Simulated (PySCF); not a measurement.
# r2SCAN/STO-3G run of AlH2Cl (SMILES [H][Al]([H])[Cl])

What is the vertical singlet–triplet gap of AlH2Cl at r2SCAN/STO-3G? Input form: a Python script.

The results are computed with PySCF 2.14.0.

7 further runs of the same task are left out: 7 set aside as unsound or not needed.

### 1 The structure to begin with

AlH2Cl has 4 atoms, charge 0, and is taken as a singlet. SMILES: `[H][Al]([H])[Cl]`. Geometry: a GFN2-xTB relaxation, a rough one for these elements and not checked as a minimum.

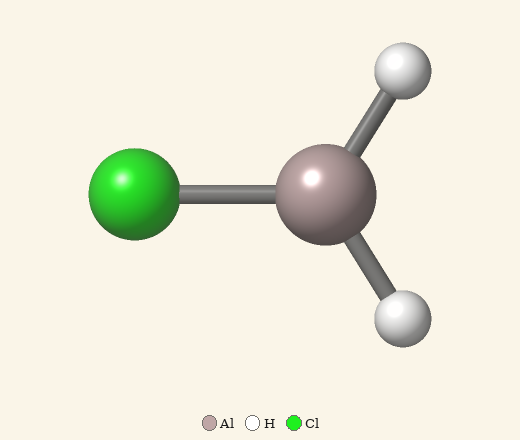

The structure, seen from a chosen angle (aluminium light grey, hydrogen white, chlorine green).

### 2 A single-point energy at r2SCAN/STO-3G

Contents of input.py:

```python
from pyscf import gto, dft

mol = gto.Mole()
mol.atom = [
    ('Al', (0.049780, 0.082930, -0.002200)),
    ('H', (1.587020, 0.109500, 0.013310)),
    ('H', (-0.651090, 1.451440, -0.019500)),
    ('Cl', (-0.985710, -1.643880, 0.008400)),
]
mol.max_memory = 1860
mol.basis = 'sto-3g'
mol.verbose = 3
mol.build()

calc0 = dft.RKS(mol)
calc0.xc = 'r2scan'
calc0.conv_tol = 1e-10
calc0.grids.level = 5
calc0.kernel()
if not calc0.converged:
    calc0 = calc0.newton().run(calc0.mo_coeff, calc0.mo_occ)

etot = calc0.e_tot
print('E = %.10f Eh' % etot)
```

Launch:

```sh
OMP_NUM_THREADS=1 python input.py
```

Output:

```text
converged SCF energy = -695.91781738053
E = -695.9178173805 Eh
```

Wall time 4.2 s (1 thread of Arm Neoverse N1, shared host); peak memory 0.2 GiB.

### 3 The triplet at the same level

Contents of geometry.xyz:

```xyz
4
AlClH2
Al     0.049780     0.082930    -0.002200
H      1.587020     0.109500     0.013310
H     -0.651090     1.451440    -0.019500
Cl    -0.985710    -1.643880     0.008400
```

Contents of input.py:

```python
from pyscf import gto, dft

system = gto.M(
    atom='geometry.xyz',
    spin=2,
    verbose=4,
    max_memory=1860,
    basis='sto-3g',
)

mf = dft.UKS(system, xc='r2scan')
mf.conv_tol = 1e-10
mf.grids.level = 5
mf.kernel()
if not mf.converged:
    mf = mf.newton().run(mf.mo_coeff, mf.mo_occ)

e_tot = mf.e_tot
print('Final energy', e_tot)
```

Launch:

```sh
OMP_NUM_THREADS=1 python input.py
```

Output:

```text
PySCF version 2.14.0

[INPUT] num. atoms = 4
[INPUT] num. electrons = 32
[INPUT] charge = 0
[INPUT] spin (= nelec alpha-beta = 2S) = 2
[INPUT] symmetry False subgroup None
[INPUT] Mole.unit = angstrom
[INPUT] Symbol           X                Y                Z      unit          X                Y                Z       unit  Magmom
[INPUT]  1 Al     0.049780000000   0.082930000000  -0.002200000000 AA    0.094070566481   0.156714987510  -0.004157397474 Bohr   0.0
[INPUT]  2 H      1.587020000000   0.109500000000   0.013310000000 AA    2.999033154207   0.206925010640   0.025152254718 Bohr   0.0
[INPUT]  3 H     -0.651090000000   1.451440000000  -0.019500000000 AA   -1.230381782443   2.742824086239  -0.036849659429 Bohr   0.0
[INPUT]  4 Cl    -0.985710000000  -1.643880000000   0.008400000000 AA   -1.862721938245  -3.106482981650   0.015873699446 Bohr   0.0

nuclear repulsion = 73.0114493092243
number of shells = 12
number of NR pGTOs = 60
number of NR cGTOs = 20
basis = sto-3g
ecp = {}

******** <class 'pyscf.dft.uks.UKS'> ********
method = UKS
initial guess = minao
damping factor = 0
level_shift factor = 0
DIIS = <class 'pyscf.scf.diis.CDIIS'>
diis_start_cycle = 1
diis_space = 8
diis_damp = 0
SCF conv_tol = 1e-10
SCF conv_tol_grad = None
SCF max_cycles = 50
direct_scf = True
direct_scf_tol = 1e-13
number electrons alpha = 17  beta = 15
XC library pyscf.dft.libxc version 7.0.0
    S. Lehtola, C. Steigemann, M. J.T. Oliveira, and M. A.L. Marques.,  SoftwareX 7, 1–5 (2018)
XC functionals = r2scan
    J. W. Furness, A. D. Kaplan, J. Ning, J. P. Perdew, and J. Sun.,  J. Phys. Chem. Lett. 11, 8208-8215 (2020)
    J. W. Furness, A. D. Kaplan, J. Ning, J. P. Perdew, and J. Sun.,  J. Phys. Chem. Lett. 11, 9248-9248 (2020)
    J. W. Furness, A. D. Kaplan, J. Ning, J. P. Perdew, and J. Sun.,  J. Phys. Chem. Lett. 11, 8208-8215 (2020)
    J. W. Furness, A. D. Kaplan, J. Ning, J. P. Perdew, and J. Sun.,  J. Phys. Chem. Lett. 11, 9248-9248 (2020)
radial grids:
    Treutler-Ahlrichs [JCP 102, 346 (1995); DOI:10.1063/1.469408] (M4) radial grids

becke partition: Becke, JCP 88, 2547 (1988); DOI:10.1063/1.454033
pruning grids: <function nwchem_prune>
grids dens level: 5
symmetrized grids: False
atomic radii adjust function: <function treutler_atomic_radii_adjust>
small_rho_cutoff = 0
Set gradient conv threshold to 1e-05
tot grids = 133176
init E= -695.435033587896
[... the frontier-level lines of each cycle are left out ...]


cycle= 1 E= -695.61024467801  delta_E= -0.175  |g|= 0.139  |ddm|= 1.88


cycle= 2 E= -695.43783119646  delta_E= 0.172  |g|= 0.331  |ddm|= 1.41


cycle= 3 E= -695.645703020607  delta_E= -0.208  |g|= 0.0185  |ddm|= 1.11


cycle= 4 E= -695.646104021386  delta_E= -0.000401  |g|= 0.00411  |ddm|= 0.0526


cycle= 5 E= -695.646074234966  delta_E= 2.98e-05  |g|= 0.00517  |ddm|= 0.0257


cycle= 6 E= -695.646106421406  delta_E= -3.22e-05  |g|= 0.00294  |ddm|= 0.00788


cycle= 7 E= -695.646121459107  delta_E= -1.5e-05  |g|= 0.000296  |ddm|= 0.0105


cycle= 8 E= -695.646121600494  delta_E= -1.41e-07  |g|= 0.000149  |ddm|= 0.00184


cycle= 9 E= -695.646121629848  delta_E= -2.94e-08  |g|= 7.41e-05  |ddm|= 0.000589


cycle= 10 E= -695.646121639376  delta_E= -9.53e-09  |g|= 2.94e-05  |ddm|= 0.000377


cycle= 11 E= -695.64612164093  delta_E= -1.55e-09  |g|= 1.93e-06  |ddm|= 9.65e-05


cycle= 12 E= -695.646121640936  delta_E= -6.82e-12  |g|= 1.51e-07  |ddm|= 7.36e-06


Extra cycle  E= -695.646121640936  delta_E= 9.09e-13  |g|= 5.48e-07  |ddm|= 2.49e-06
converged SCF energy = -695.646121640936  <S^2> = 2.0026228  2S+1 = 3.001748
Final energy -695.6461216409356
```

Run time: 9.9 s. Hardware: 1 thread of Arm Neoverse N1, shared host; peak memory 0.22 GiB.

### 4 Summary of results

Level: r2SCAN/STO-3G.

```
                                        quantity          value
                           singlet: total energy  -695.91782 Eh
                          singlet: dipole moment         1.95 D
                            singlet: HOMO energy       -4.95 eV
                            singlet: LUMO energy        2.79 eV
                          singlet: HOMO–LUMO gap        7.74 eV
                           triplet: total energy  -695.64612 Eh
                          triplet: dipole moment         1.92 D
                                   triplet: ⟨S²⟩          2.003
vertical energy of the triplet above the singlet       7.393 eV
```

What this shows: At this shape the triplet lies 7.39 eV (170 kcal/mol) above the singlet. In a minimal basis such a difference can be off by several eV, whatever the method.
